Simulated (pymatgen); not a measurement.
# Ba₃Pb₅ with part of its Pb replaced by Ge

Ba₃Pb₅, orthorhombic, space group Cmcm (No. 63), with a = 11.154 Å, b = 9.053 Å and c = 11.380 Å. Kinematic patterns for Cu Kα₁ radiation (1.5406 Å), with 10 %, 30 % and 50 % of the Pb atoms replaced at random by Ge. Each pattern is scaled to its strongest line.

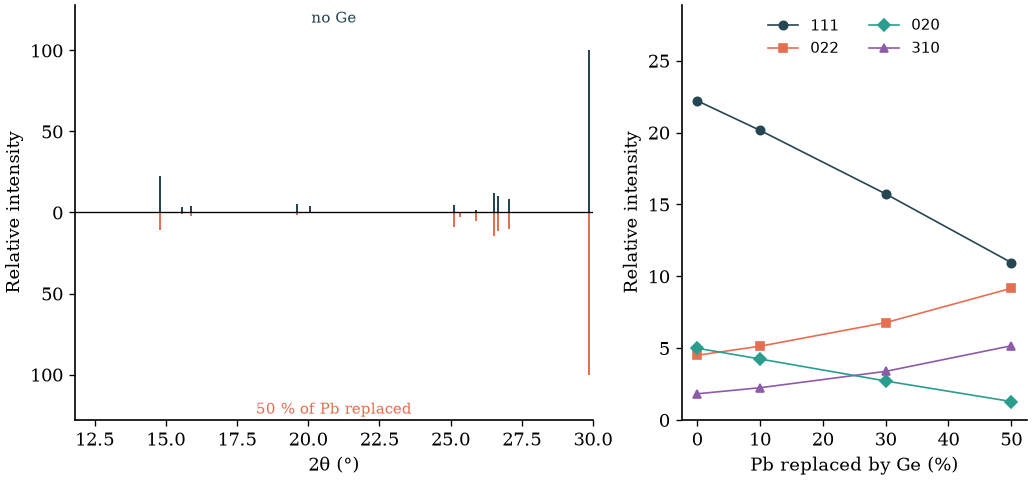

(111) at 14.80° changes most, from 22 % of the strongest line to 11 %. Ge has 32 electrons, Pb 82, so the site scatters X-rays less strongly, and lines in which it adds to or cancels the other atoms grow or fade. The cell was kept fixed, so the lines stay where they are; in a real solid solution the lattice constants would change too and shift them.

Values given without a source come from calculations.

Run times and hardware (pymatgen, X-ray powder pattern, Ba3Pb5): 4 runs, 1.5 s each, on 1 thread of Arm Neoverse V1, shared host.
